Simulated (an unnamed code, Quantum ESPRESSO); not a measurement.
**BAs [001], zinc blende: pulling along c**

The c axis is held at a set length while the cell relaxes sideways. How do the lateral strain and the stress follow? The strained cell has c along the load; unstrained it is a = 3.3712 Å, b = 3.3712 Å, c = 4.7676 Å, α = 90.00°, β = 90.00°, γ = 90.00°, with 4 atoms.

Calculated with the unnamed code, PBEsol, PAW files of the set soft_1, cutoff 600 eV, Fermi–Dirac smearing 0.02 eV, k-mesh 8×8×6, no spin polarisation, no spin-orbit coupling.

Relaxed positions at 0 %:

```
atom       x       y       z
  As  0.5000  0.0000  0.7500
  As  0.0000  0.5000  0.2500
   B  0.0000  0.0000  0.0000
   B  0.5000  0.5000  0.5000
```

```
ε_c (%)   a (Å)   c (Å)  ε_a (%)  σ (GPa, tension positive)
     −3  3.3943  4.6246    0.685                      −7.29
     −2  3.3862  4.6723    0.444                      −4.88
      0  3.3714  4.7676    0.005                       0.03
      1  3.3647  4.8153   −0.192                       2.53
      2  3.3585  4.8629   −0.377                       5.03
      3  3.3527  4.9106   −0.548                       7.53
```

**Question.** Fit both responses and give the free strain and the stress at −1 %, a row left out above.

Least squares with y = y0 + y1 ε + y2 ε² (ε in %) gives ε_a = 0.006 + (−0.2054) ε + (0.0070) ε² and σ = 0.04 + (2.473) ε + (0.009) ε² GPa. The linear terms put the ratio of free to applied strain at −0.205 and the Young modulus at 247 GPa.

At −1 % the free strain comes out as 0.218 %. The run itself gives 0.224 %, so the estimate misses by 0.006 %, more than the largest misfit of the fitted rows (0.001 %).

The stress comes out as −2.43 GPa. The run itself gives −2.43 GPa, so the estimate misses by 0.00 GPa, a rounding's worth.

Along a cube axis ν = C12/(C11 + C12) and Y = (C11 − C12)(C11 + 2C12)/(C11 + C12), so C11 = Y(1 − ν)/[(1 + ν)(1 − 2ν)] = 277 GPa and C12 = 72 GPa. Measured: 285 and 79.5 GPa (arxiv:1911.11281).

The same fit over all rows at other levels or in other programs gives the strain ratio = −0.208 with PBEsol (Quantum ESPRESSO, GBRV).

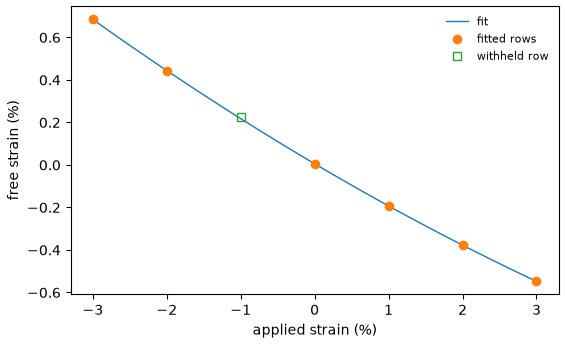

The fitted law, the rows behind it and the withheld row.

Wall times in the study that this comes from, which may hold more runs than are used here (PBEsol, BAs), on shared hosts:

| program | run | atoms | k-mesh | cutoff | hardware | runs | wall time |
| --- | --- | --- | --- | --- | --- | --- | --- |
| unnamed code | cell relaxation | 2 | 10×10×10 | 600 eV | 4 threads of Arm Neoverse V1 | 1 | 4.6 s |
| unnamed code | cell relaxation and bands | 4 | 8×8×6 | 600 eV | 4 threads of Arm Neoverse V1 | 7 | 13 to 18 s each |

[Logs are printed without paths, hosts, clocks, repeated set-up lines and the standing remarks that a program may print on its own settings, such as how far it seeks lower states.]

[This study's Quantum ESPRESSO runs used version 7.5.]
